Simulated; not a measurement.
# Charge state 0 of Sc_Al in AlH3 (Fd-3m), part 2 of 2

Aim: the structure, spin and electronic states of Sc_Al in AlH3 (Fd-3m) with charge 0. The model is a cell of 64 host atoms with 1 Al taken out and 1 Sc put in.

Plane-wave PAW DFT, PBEsol; relaxation and single points of a defect supercell.

So far: Set-up; Geometry, PBEsol.

## 3. Single point

Level of this step: plane-wave PAW DFT, PBEsol; single point of a neutral defect supercell on the structure relaxed with PBEsol.

Defect states can disperse in a cell of this size, so the energy is taken again at a 2×2×2 shifted mesh, on the relaxed structure. This run also reports how far each state near the gap is spread.

The sampling is now a 2×2×2 shifted mesh.

Input file q0.point/input.yaml:

```yaml
crystal:
  checkpoint: "../q0.relax.run"
  host: checkpoint
basis:
  ecutwfc: 420
  xc_grid: 2
hamiltonian:
  xc: pbesol
kpoints:
  mp_grid: { grid: [2, 2, 2], shift: [0.5, 0.5, 0.5] }
scf:
  occupations: { method: fermi_dirac, width: 0.01 }
  max_iter: 60
output:
  forces: true
  eigenvalues: true
  charged_corrections:
    epsilon: 3.61
    static_epsilon: 7.73
    defect_position: [0.625, 0.375, 0.375]
  eigenstates: { localisation: true }
  populations: true
  band_densities: [{ bands: [v1, v1] }, { bands: [c1, c1] }]
  write_density: true
  write_potential: true
  volumetric_format: npy
checkpoint:
  read: "../q0.relax.run"
  write: "../q0.point.run"
  compress: false
  write_wavefunctions: false
  write_every: 100000
```

Launch:

```console
> dft run input.yaml --threads 4 --pin off --max-ram 7536MiB --backend cpu --events-out ev --progress --plain --runs-dir out
```

Numbers of over 12 decimals in the logs are rounded to 6 here.

Log:

```text
[...]
crystal.checkpoint: the structure is that of <dir>, a `relax` run, at its step 19: its result, under pbesol at a charge of 0 e; 64 atoms read, 0 with a starting moment; crystal.structure_sha256 for this input is
[...]
Crystal: 64 atoms, lattice volume = 734.122 Å³
Basis set: ecut = 420 eV, 14363 PW (Γ), exchange–correlation on 128×128×128 points (8 copies of the dense FFT grid, shifted against one another)
Bands: 116, of which v1, the nominal top of the filled ones, is band 52 counted from 1 (51 counted from 0)
Symmetry: 1 space group operations
[...]
k-points: 4 of 8 (time reversal used)
[...]
Stability of the state it starts from, as read at its close in the unpolarized treatment: not read negative (Ritz values of 1 − χ₀K, real part plus size of imaginary part, from 1.1 to 1.3, by its mixing steps under no symmetry)
[...]
iter 1 solved again at ethr=2.56e-6 eV; its pass at ethr=3.10e-3 eV (dr2=2.66e-3 eV) is discarded
[...]
SCF iter   6: F=-10731.283461 eV  HF=-10731.283461 eV  |F-HF|=1.30e-8  |Δ(HF+E_count)|=   5.87e-8  Δρ=1.28e-6  dr2=2.35e-8  ethr=9.62e-11  ⟨swp⟩=14.0  Hψ=2829  notcnv=0
SCF 1 converged in 6 iterations: F = -10731.283461 eV  dr2 = 2.35e-8
[...]
WARN: The input density's exchange-correlation potential varies sharply where the density is thin. Do not read a vacuum level from v_tot or v_xc, or from such a field of the output density. [...]
SCF converged after 6 iterations
Free energy (F): -10731.283461 eV
[...]
Internal energy: -10731.283461 eV  (E = F + TS)
E sigma→0 (E₀):  -10731.283461 eV
Fermi energy:    1.333497 eV
[...]
--- Forces (eV/Å), atoms counted from 1 ---
  atom   1  Al    -0.01027855    -0.00111181     0.01037062
  atom   2  Al    -0.01008953     0.01148357    -0.00271281
  atom   3  Sc     0.04842143     0.02009706     0.01876113
  [... 16 atoms left out ...]
  atom  20  H      0.00665997    -0.01272762    -0.01968483
  [... 6 atoms left out ...]
  atom  27  H      0.00592331    -0.01876936    -0.01210996
  [... 12 atoms left out ...]
  atom  40  H     -0.02207260     0.01273930     0.01322899
  [... 2 atoms left out ...]
  atom  43  H     -0.00055669    -0.01676830    -0.00392736
  [... 3 atoms left out ...]
  atom  47  H     -0.02363575    -0.00431211     0.00788040
  [... 3 atoms left out ...]
  atom  51  H     -0.00203413    -0.00546246    -0.01884152
  [... 3 atoms left out ...]
  atom  55  H     -0.01714770     0.00597147    -0.00675339
  [... 3 atoms left out ...]
  atom  59  H      0.00334182    -0.01557064    -0.01143928
  [... 3 atoms left out ...]
  atom  63  H      0.00022491    -0.00231713    -0.00782019
  [... 1 atom left out ...]
  max |Σ_I F_I| component: 2.51e-5 eV/Å
--- Band table (eV) ---
[...]
[... further k-points left out ...]
--- Löwdin populations: 64 sites ---
  site symbol       q [e]
     0     Al      2.3204
     1     Al      2.3204
     2     Sc     10.2688
  [... 16 atoms left out ...]
    19      H      1.2244
  [... 6 atoms left out ...]
    26      H      1.2243
  [... 12 atoms left out ...]
    39      H      1.2223
  [... 2 atoms left out ...]
    42      H      1.1570
  [... 3 atoms left out ...]
    46      H      1.1779
  [... 3 atoms left out ...]
    50      H      1.1570
  [... 3 atoms left out ...]
    54      H      1.1778
  [... 3 atoms left out ...]
    58      H      1.1766
  [... 3 atoms left out ...]
    62      H      1.1595
  [... 1 atom left out ...]
  spilling = 0.012411 (of n_electrons = 104.000000)
--- Band densities, each state counted as filled ---
  window                                       electrons  max residual (eV)  cut levels
  bands: [v1, v1]                               2.000000             2.7e-9           0
  bands: [c1, c1]                               2.000000             2.7e-4           0
```

Run time: 20 s. Hardware: 4 threads of Arm Neoverse V1, shared host; peak memory 1.8 GiB.

Under PBEsol at a 2×2×2 shifted mesh the largest force component on this structure is 0.05 eV/Å.

From eigenstates.tsv, first k-point; energies on the run's zero. The participation number counts the atoms that a state is spread over, of 64; bands count from 0.

| spin | band | energy (eV) | occupation | participation | largest share on | share |
| --- | --- | --- | --- | --- | --- | --- |
| both | 46 | -1.186 | 2.00 | 35.1 | H26 | 0.06 |
| both | 47 | -0.957 | 2.00 | 39.2 | H32 | 0.05 |
| both | 48 | -0.895 | 2.00 | 30.9 | H40 | 0.10 |
| both | 49 | -0.732 | 2.00 | 30.7 | H20 | 0.07 |
| both | 50 | -0.508 | 2.00 | 33.5 | H24 | 0.05 |
| both | 51 | -0.406 | 2.00 | 36.1 | H40 | 0.06 |
| both | 52 | 3.075 | 0.00 | 37.5 | Sc3 | 0.07 |
| both | 53 | 3.244 | 0.00 | 42.5 | Sc3 | 0.07 |
| both | 54 | 3.311 | 0.00 | 29.5 | Sc3 | 0.14 |
| both | 55 | 3.449 | 0.00 | 34.8 | Sc3 | 0.09 |
| both | 56 | 3.714 | 0.00 | 24.2 | Sc3 | 0.16 |

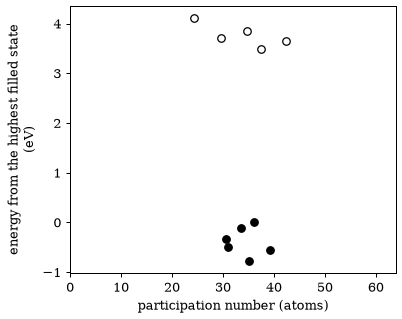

States next to the filling edge at the first k-point: energy against spread. Filled marks are occupied, open marks empty.

Under PBEsol at the first k-point of a 2×2×2 shifted mesh, the highest filled state is spread over 36 of 64 atoms, and the lowest empty one, 3.48 eV above it, is spread over 37 of 64 atoms.

Valence electrons by atom (Löwdin), nearest atoms first, with the excess over far atoms of the same element, which can also hold differences between inequivalent host sites (the log counts sites from 0):

| atom | distance from the centre (Å) | electrons | excess |
| --- | --- | --- | --- |
| Sc3 | 0.53 | 10.269 | - |
| H40 | 1.66 | 1.222 | 0.021 |
| H27 | 1.66 | 1.224 | 0.023 |
| H20 | 1.67 | 1.224 | 0.023 |
| H43 | 2.04 | 1.157 | -0.045 |
| H51 | 2.04 | 1.157 | -0.045 |
| H63 | 2.06 | 1.159 | -0.042 |
| H59 | 2.55 | 1.177 | -0.025 |

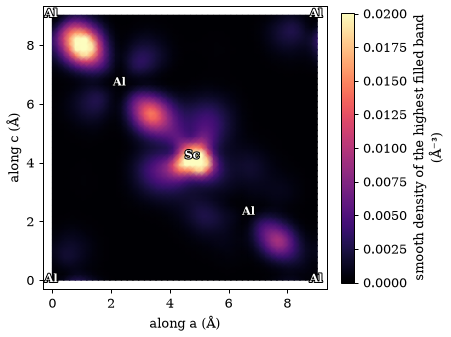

Smooth density of the highest filled band in the ac plane at fractional y = 0.375, through the centre, with atoms of Al and Sc within 0.45 Å of it.

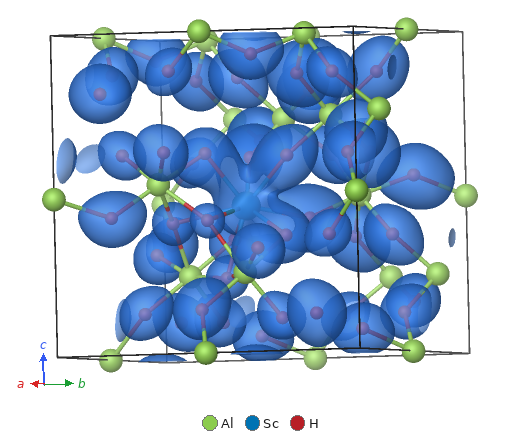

Surface of smooth density of the highest filled band = 0.0045 Å⁻³, which holds about 70 % of the integral of its size. Bonds to atoms that aren't drawn are left out.

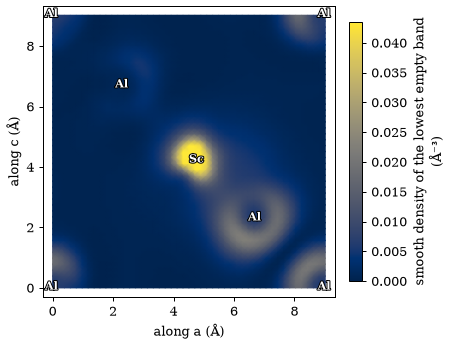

Smooth density of the lowest empty band in the ac plane at fractional y = 0.375, through the centre, with atoms of Al and Sc within 0.45 Å of it.

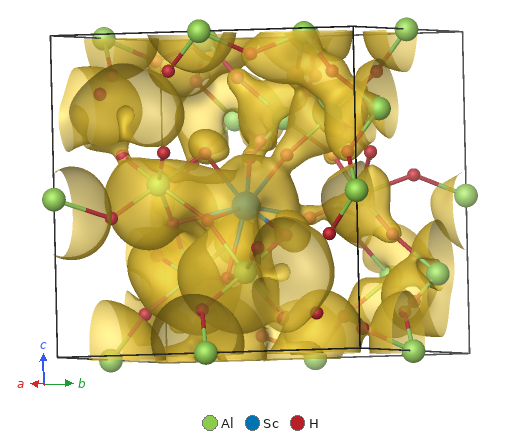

Surface of smooth density of the lowest empty band = 0.0033 Å⁻³, which holds about 70 % of the integral of its size. Bonds to atoms that aren't drawn are left out.

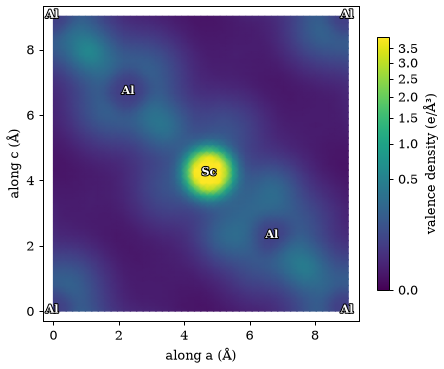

Valence density in the ac plane at fractional y = 0.375, through the centre, with atoms of Al and Sc within 0.45 Å of it. It is the smooth field of the valence electrons, not physical close to the nuclei. The colour scale is stretched toward low values.

## 4. What came out

| Item | Value |
| --- | --- |
| charge | 0 |
| total moment | none, the run has no spin polarisation |
| energy gained in the first finished relaxation of this state as set up | 2.63 eV, from the randomly displaced start |
| largest displacement from the ideal sites | 0.79 Å |
| neighbours of Sc3 | H 1.93, H 1.93, H 1.93, H 1.99, H 1.99, H 1.99 Å |
| move of Sc3 off its site | 0.53 Å |
| highest filled state at the first k-point | spread over 36 of 64 atoms |
| lowest empty state at the first k-point | 3.48 eV above it, spread over 37 of 64 atoms |

In words: At charge 0 the cell relaxes by 2.63 eV from its start (a figure that depends in part on that start) in its first finished relaxation; after the last one (PBEsol) atoms stand up to 0.79 Å from the ideal sites; at the first k-point the highest filled state is spread over 36 of 64 atoms and the lowest empty one lies 3.48 eV above it. The energy fell by 2.630 eV from the randomly displaced start; against the sites as typed, H59 ends farthest off, by 0.79 Å, once the mean shift is taken out. What this leaves open: PBEsol makes the gap too small and tends to spread out bound carriers.

[Logs are printed without paths, hosts, clocks, repeated set-up lines and the standing remarks that a program may print on its own settings, such as how far it seeks lower states.]

[Hosts, paths, dates, database ids (printed as entryN), source tags and the programs' standing remarks are cut or masked in the printed files.]

[A defect's name tells the site on which it was built; relaxed atoms can leave that site.]

[For some hosts the program warned that the k-mesh of the response run may be too coarse for force constants and the static dielectric constant; such warnings are not shown here.]
